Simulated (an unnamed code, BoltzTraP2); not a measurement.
# Carriers in VO

How do electrons and holes move in VO? Find the band edges, their curvature and the transport coefficients against doping.

Program: the unnamed code. Level of theory: DFT PBEsol+U, scalar-relativistic, plane waves, PAW. Results are calculated unless marked as measured.

### 1. Set-up

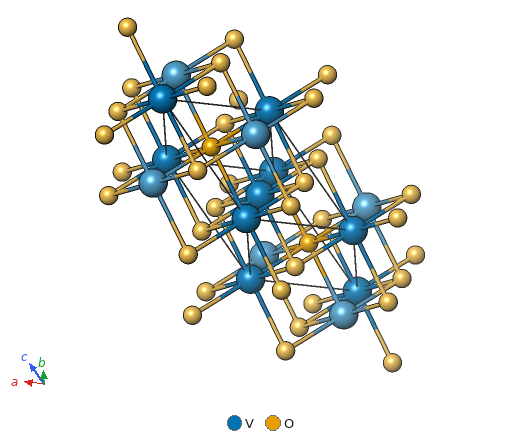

The starting structure, seen from a free direction (vanadium blue, oxygen orange). Some periodic images of atoms are drawn too.

### 2. A first look on a coarse mesh

A cheap first run: it tells metal from semiconductor and sets the mesh and the occupations of what follows.

input.yaml

```yaml
crystal:
  lattice:
    - [1.598542, 0.922918, 4.787265]
    - [-1.598542, 0.922918, 4.787265]
    - [0.0, -1.845837, 4.787265]
  atoms:
    - { symbol: V, position: [0.5, 0.5, 0.5], spin: -2.0 }
    - { symbol: V, position: [1.0, 0.0, 0.0], spin: 2.0 }
    - { symbol: O, position: [0.250003, 0.250003, 0.250003] }
    - { symbol: O, position: [0.749997, 0.749997, 0.749997] }
kpoints:
  mp_grid: { grid: [6, 6, 6] }
hamiltonian:
  xc: pbesol
  hubbard: { sites: [{ species: V, l: d, u_eff: 3.25 }] }
scf:
  occupations: { method: gaussian, width: 0.1 }
  lower_state_search: "off"
output:
  forces: true
  stress: true
  eigenvalues: true
  populations: true
magnetization:
  spin_polarized: true
```

The run is started by

```console
> dft run input.yaml --threads 2 --pin off --max-ram 5120MiB --backend cpu --events-out ev --progress --plain --runs-dir out
```

Numbers of over 12 decimals in the logs are rounded to 6 here.

What it wrote:

```text
basis.fft_grid_basis auto: the FFT boxes are laid along the combinations [[1, 0, -1], [0, 1, -1], [0, 0, 1]] of the cell's own vectors, 3.197, 3.197 and 5.131 Å long. The dense box has 24×24×36 points. Along the cell's own vectors, as sized, it would have 36×36×36, 2.25 times as many. Of the 12 symmetry operations that the crystal satisfies within crystal.symmetry.tolerance (time reversal apart; of a slab, those that [...]
V: projections on atomic orbitals take those of the free atom [Ne] 3s2 3p6 3d3 4s2, of charge +0.00 (hamiltonian.pseudopotentials.projection_atoms); the dataset's partial waves leave at most 5.8e-7 of an orbital's norm unspanned inside its sphere
O: projections on atomic orbitals take those of the free atom [He] 2s2 2p4, of charge +0.00 (hamiltonian.pseudopotentials.projection_atoms); the dataset's partial waves leave at most 1.9e-8 of an orbital's norm unspanned inside its sphere
Engine: dft, x86_64-unknown-linux-gnu
Pseudopotentials: kind: paw
Pseudopotential: V, paw, valence charge 13, recommended cutoff 420 eV (normal), V.paw
Pseudopotential: O, paw, valence charge 6, recommended cutoff 420 eV (normal), O.paw
Functional definition: PBEsol
  exchange = pbesol_x
  correlation = pbesol_c
Crystal: 4 atoms, lattice volume = 42.377 Å³
Basis set: ecut = 420 eV, 861 PW (Γ), FFT grids on a1−a3, a2−a3, a3, exchange–correlation on 48×48×72 points (8 copies of the dense FFT grid, shifted against one another)
Bands: 26, of which v1, the nominal top of the filled ones, is band 19 counted from 1 (18 counted from 0)
Symmetry: 12 space group operations
Space group: R-3m (ITA 166), of the structure as read, at distance tolerance 3.5e-5 Å
Magnetic group: BNS 166.97 (UNI 1327), of the structure as read, at distance tolerance 3.5e-5 Å
k-points: 32 of 216
Non-local potential: V, projectors of the file, l = 0: 3, l = 1: 2, l = 2: 3, l = 3: 1
Non-local potential: O, projectors of the file, l = 0: 2, l = 1: 2, l = 2: 1
PAW form: soft (Blöchl's): semilocal exchange-correlation on the pseudo side does not see the compensation charge
PAW frozen core: V, regenerated for the run's functional, and the local potential with it (the file was generated under x = pbe(κ = 0.804, μ = 0.219515), c = pbe(β = 0.066725))
PAW frozen core: O, regenerated for the run's functional, and the local potential with it (the file was generated under x = pbe(κ = 0.804, μ = 0.219515), c = pbe(β = 0.066725))
PAW one-centre angular grid: V, 590 points (default); XC on 64 Gauss nodes
PAW one-centre angular grid: O, 110 points (default); XC on 64 Gauss nodes
Initial density: superposition of atomic densities (chi_scale 0.1, normalization cell, long waves kept (reshape's long-wave potential 0.00 eV rms))
Starting moments: Σ|m| = 4 μB on 2 of 4 sites
Initial wavefunctions: pseudopotential atomic-orbital guess
Functional: x = pbesol(κ = 0.804, μ = 0.123457), c = pbesol(β = 0.046)
SCF iter   1: F=—  HF=-6888.813696 eV  |F-HF|=—  |Δ(HF+E_count)|=         —  Δρ=1.05e-1 (↑1.05e-1 ↓1.05e-1)  dr2=1.14e1  dr2_m=1.40e0  M=-0.000 μB ∫|m|=5.799 μB  β_m=1.00  ethr=3.10e-3  ⟨swp⟩=4.3  Hψ=5676  notcnv=0
preconditioner: auto → none  [insulator: Δε(μ)=0.327 eV  Ē_g=8.268 eV  σ=0.100 eV  W_gap=0.97  n_scr=16 (ndim 8)  ℏωp=26.8 eV  f_vac=0.000  D(μ)=0.03/eV (n_scr^D=0)  ε∞_Penn≈11.5]
SCF iter   2: F=—  HF=-6888.857947 eV  |F-HF|=—  |Δ(HF+E_count)|=   4.43e-2  Δρ=4.45e-2 (↑4.45e-2 ↓4.45e-2)  dr2=1.90e0  dr2_m=1.34e-1  M=-0.000 μB ∫|m|=5.493 μB  β_m=0.30  ethr=3.10e-3  ⟨swp⟩=3.0  Hψ=4022  notcnv=0  defer=116
SCF iter   3: F=—  HF=-6889.560911 eV  |F-HF|=—  |Δ(HF+E_count)|=   7.03e-1  Δρ=2.22e-2 (↑2.22e-2 ↓2.22e-2)  dr2=1.93e-1  dr2_m=3.73e-2  M=0.000 μB ∫|m|=5.643 μB  β_m=1.00  ethr=3.10e-3  ⟨swp⟩=2.1  Hψ=2914  notcnv=0  defer=122
SCF iter   4: F=—  HF=-6890.156899 eV  |F-HF|=—  |Δ(HF+E_count)|=   5.96e-1  Δρ=9.35e-3 (↑9.35e-3 ↓9.35e-3)  dr2=7.05e-2  dr2_m=1.72e-3  M=0.000 μB ∫|m|=5.690 μB  β_m=1.00  ethr=5.09e-4  ⟨swp⟩=2.0  Hψ=3208  notcnv=0  defer=120
SCF iter   5: F=—  HF=-6890.426620 eV  |F-HF|=—  |Δ(HF+E_count)|=   2.70e-1  Δρ=5.27e-3 (↑5.27e-3 ↓5.27e-3)  dr2=3.83e-2  dr2_m=5.64e-4  M=0.000 μB ∫|m|=5.667 μB  β_m=0.30  ethr=1.86e-4  ⟨swp⟩=2.2  Hψ=2584  notcnv=0  defer=120
SCF iter   6: F=—  HF=-6890.566443 eV  |F-HF|=—  |Δ(HF+E_count)|=   1.40e-1  Δρ=1.42e-3 (↑1.42e-3 ↓1.42e-3)  dr2=2.13e-3  dr2_m=3.37e-4  M=0.000 μB ∫|m|=5.679 μB  β_m=1.00  ethr=1.01e-4  ⟨swp⟩=2.0  Hψ=2356  notcnv=0  defer=120
SCF iter   7: F=—  HF=-6890.640994 eV  |F-HF|=—  |Δ(HF+E_count)|=   7.46e-2  Δρ=7.38e-4 (↑7.38e-4 ↓7.38e-4)  dr2=6.76e-4  dr2_m=5.87e-5  M=0.000 μB ∫|m|=5.680 μB  β_m=1.00  ethr=5.60e-6  ⟨swp⟩=2.4  Hψ=2880  notcnv=0  defer=120
SCF iter   8: F=—  HF=-6890.679931 eV  |F-HF|=—  |Δ(HF+E_count)|=   3.89e-2  Δρ=5.50e-4 (↑5.50e-4 ↓5.49e-4)  dr2=3.65e-4  dr2_m=1.97e-5  M=0.000 μB ∫|m|=5.681 μB  β_m=0.30  ethr=1.78e-6  ⟨swp⟩=2.0  Hψ=2756  notcnv=0  defer=120
Mixer restart at iter 8: flushing history
spin-set hold released at iteration 8 (site moments contracting): the magnetisation degrees of freedom join the quasi-Newton model from the next iteration; the mixer history was flushed
SCF iter   9: F=—  HF=-6890.700375 eV  |F-HF|=—  |Δ(HF+E_count)|=   2.04e-2  Δρ=3.81e-4 (↑3.81e-4 ↓3.81e-4)  dr2=6.74e-5  dr2_m=3.23e-5  M=0.000 μB ∫|m|=5.679 μB  β_m=0.65  ethr=9.60e-7  ⟨swp⟩=2.0  Hψ=2214  notcnv=0  defer=120
SCF iter  10: F=—  HF=-6890.724431 eV  |F-HF|=—  |Δ(HF+E_count)|=   2.41e-2  Δρ=2.57e-3 (↑2.57e-3 ↓2.57e-3)  dr2=9.24e-3  dr2_m=1.03e-4  M=0.000 μB ∫|m|=5.682 μB  β_m=0.47  ethr=1.77e-7  ⟨swp⟩=3.0  Hψ=3472  notcnv=0  defer=120
SCF iter  11: F=—  HF=-6890.722299 eV  |F-HF|=—  |Δ(HF+E_count)|=   2.13e-3  Δρ=2.45e-4 (↑2.45e-4 ↓2.45e-4)  dr2=1.99e-5  dr2_m=1.56e-5  M=0.000 μB ∫|m|=5.676 μB  β_m=0.53  ethr=1.77e-7  ⟨swp⟩=3.0  Hψ=3544  notcnv=0  defer=122
SCF iter  12: F=—  HF=-6890.722324 eV  |F-HF|=—  |Δ(HF+E_count)|=   2.45e-5  Δρ=1.30e-4 (↑1.30e-4 ↓1.30e-4)  dr2=2.13e-6  dr2_m=5.02e-6  M=0.000 μB ∫|m|=5.675 μB  β_m=0.76  ethr=5.23e-8  ⟨swp⟩=2.8  Hψ=2734  notcnv=0  defer=122
SCF iter  13: F=—  HF=-6890.722338 eV  |F-HF|=—  |Δ(HF+E_count)|=   1.43e-5  Δρ=3.55e-5 (↑3.54e-5 ↓3.55e-5)  dr2=3.50e-7  dr2_m=3.15e-7  M=0.000 μB ∫|m|=5.674 μB  β_m=0.88  ethr=5.61e-9  ⟨swp⟩=2.0  Hψ=2744  notcnv=0  defer=122
SCF iter  14: F=—  HF=-6890.722340 eV  |F-HF|=—  |Δ(HF+E_count)|=   1.39e-6  Δρ=1.62e-5 (↑1.60e-5 ↓1.62e-5)  dr2=1.36e-7  dr2_m=4.49e-8  M=0.000 μB ∫|m|=5.674 μB  β_m=0.94  ethr=2.63e-10  ⟨swp⟩=8.4  Hψ=7117  notcnv=0
SCF iter  15: F=-6890.722340 eV  HF=-6890.722340 eV  |F-HF|=1.06e-9  |Δ(HF+E_count)|=   1.96e-7  Δρ=3.30e-6 (↑3.30e-6 ↓2.05e-6)  dr2=3.58e-9  dr2_m=2.38e-9  M=0.000 μB ∫|m|=5.674 μB  ethr=2.63e-10  ⟨swp⟩=4.7  Hψ=5819  notcnv=0
SCF 1 converged in 15 iterations: F = -6890.722340 eV  dr2 = 3.58e-9
  greatest PAW one-centre occupation: 1.000 electrons in one spin orbital (limit 2), on the V atom at site 1 (counted from 0), in its partial waves of l = 1
SCF converged after 15 iterations
Magnetization: 0.0000 μB (19.0000 up, 19.0000 down)
Absolute magnetization: 5.6706 μB (∫|ρ↑−ρ↓|, with the PAW one-centre terms)
Spin contamination: 2.8083 ħ² per cell (⟨S²⟩ above its minimum at these occupations)
Per-site moments (μB) at R_I (Å): [(-2.245566, 0.907461), (2.245529, 0.907442), (5.988133845693537e-6, 0.907442), (5.988133845143624e-6, 0.907442)]
Free energy (F): -6890.722340 eV
Harris-Foulkes:  -6890.722340 eV  (|F-HF|=1.06e-9)
Internal energy: -6890.722340 eV  (E = F + TS)
E sigma→0 (E₀):  -6890.722340 eV
Fermi energy:    14.371732 eV
--- Per-component energies (eV) ---
  E_band       = -316.086851
  E_kinetic    = 1018.237538
  E_local      = -2454.405623  (includes V_loc(G=0)·N_el)
  E_nonlocal   = 21.668597
  E_hartree    = 1047.431037
  E_xc         = -401.089866
  E_vxc        = -511.952326  (∫ρ·V_xc dr)
  E_hubbard    = 2.214969  (on-site DFT+U / exact-exchange correction)
  E_vhub       = -7.342164  (the Hubbard potential's part of the band-sum identity)
  E_paw        = -2485.719611  (= ΣΔE_a)
  E_vpaw       = -477.159631  (= ΣTr[D̂ρ^β])
  E_aug_tail   = 0.005558  (compensation charges beyond the density's cutoff)
  E_ewald      = -3639.434874
  E_core_change = 0.369934  (= ΣΔE_core)
  E_smearing   = -0.000000  (= −TS)
  E_closure    = 0.000000  (closes the sum)
  Σ components = -6890.722340   (vs F -6890.722340, Δ=0.00e0)
--- Forces (eV/Å), atoms counted from 1 ---
  atom   1  V     -0.00000000     0.00000000     0.00000000
  atom   2  V     -0.00000000     0.00000000     0.00000000
  atom   3  O      0.00000000     0.00000000    -0.00050191
  atom   4  O     -0.00000000    -0.00000000     0.00050191
  max |Σ_I F_I| component: 2.12e-22 eV/Å
--- Stress (GPa, compression-positive) ---
       -8.452306       0.000000      -0.000000
        0.000000      -8.452306      -0.000000
       -0.000000      -0.000000      -6.425101
  P = ⅓ Tr σ = -7.7766 GPa (-77.766 kbar)
--- Band table (eV; the first three rows and the last of 64) ---
  k-point 0 ↑: bands = [... 15 lower, 10.8257, 12.1352, 12.1352, 12.7976, 15.4408, 16.2728, 16.2728, 18.1603, ... 3 higher]
  k-point 1 ↑: bands = [... 15 lower, 10.2758, 12.2530, 12.5473, 12.9842, 16.2178, 16.5027, 17.1942, 17.6215, ... 3 higher]
  k-point 2 ↑: bands = [... 15 lower, 9.4299, 12.1661, 13.0098, 13.2557, 16.8701, 16.9468, 17.0266, 18.0708, ... 3 higher]
  k-point 31 ↓: bands = [... 15 lower, 9.4792, 12.3244, 12.3244, 12.5000, 16.9307, 17.1569, 17.1569, 17.8080, ... 3 higher]
Occupation matrices written to <dir>
--- Löwdin populations: 4 sites ---
  site symbol       q [e]    m [muB]
     0      V     12.0119    -2.8670
     1      V     12.0119     2.8670
     2      O      6.8965     0.0000
     3      O      6.8965     0.0000
  spilling = 0.004819 (of n_electrons = 38.000000)
```

Wall time 1.4 s (2 threads of AMD EPYC 9R45, shared host); peak memory 0.42 GiB; 2.8 s of CPU time.

This step gave:

* free energy: -6890.7223 eV
* absolute magnetization: 5.671 μB
* site moments: -2.246, 2.246, 5.99e-6, 5.99e-6 μB
* pressure: -7.777 GPa
* energy per atom: -1722.6806 eV
* volume per atom: 10.59 Å³
* gap by spin: 2.145, 2.145 eV
* VBM k: 0, 0, -0.5
* CBM k: 0, 0, 0
* gap on the ground-state mesh: 2.145 eV
* direct gap on the ground-state mesh: 2.643 eV

Site moment by atom:

```csv
atom,site moment (μB)
V1,-2.25
V2,2.25
O3,0.00
O4,0.00
```

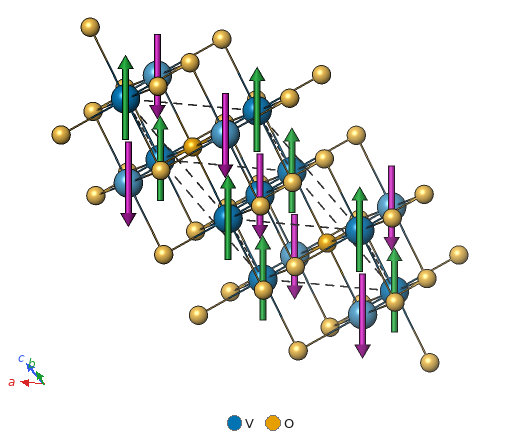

Site moment as arrows, the longest 2.25 μB. Up and down stand for the sign. Arrows give size and sign along the axis of quantisation, drawn up and down the page. The two directions have two colours. Some periodic images of atoms are drawn too.

The cell starts stretched (-7.8 GPa), and the mesh shows a gap of 2.14 eV.

(Part 1 of 5 ends here.)

[Launcher and loader lines and one remark on files are left out of these logs.]

[Logs are printed without paths, hosts, clocks, repeated set-up lines and the standing remarks that a program may print on its own settings, such as how far it seeks lower states.]

[Hosts, paths, dates, database ids (printed as entryN), source tags and the programs' standing remarks are cut or masked in the printed files.]
